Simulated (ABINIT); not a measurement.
# KZnF₃: electron bands

KZnF₃, cubic, space group Pm3̄m (No. 221); a = 4.050 Å. These bands were taken from an LDA calculation by ABINIT (a plane-wave cutoff of 980 eV). Dots are the computed points. Zero is the top of the valence band.

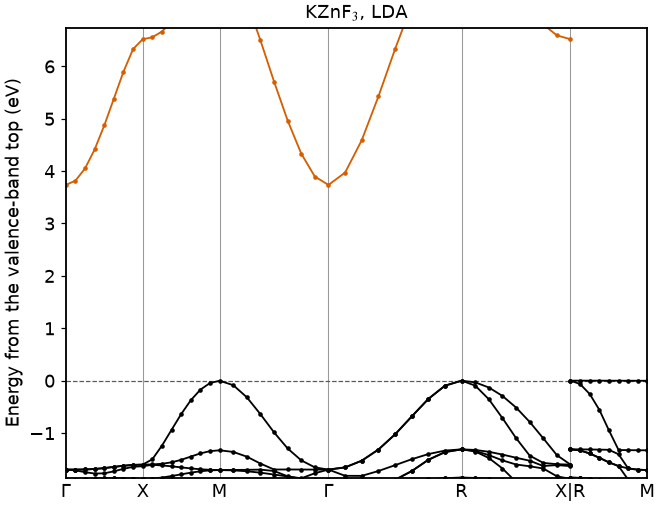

On the lines shown, the highest filled state is at R, the lowest empty one at Γ. That makes an indirect gap of 3.74 eV. Vertical transitions start at 5.43 eV, at Γ. Another maximum, at M, lies only 2 meV lower. LDA as a rule gives too small a gap, so the measured one is probably larger.

Measured cost of this study's runs, whether or not they are used above (ABINIT, LDA, KZnF3, 5 atoms, cutoff 36 Ha), all on 4 MPI ranks of Arm Neoverse V1, shared host:

| run | k-mesh | wall time |
| --- | --- | --- |
| SCF | 6×6×6 | 43 s |
| bands | – | 54 s |

Each time is that of one step. Some steps read the files of earlier runs, which need not all be listed here.
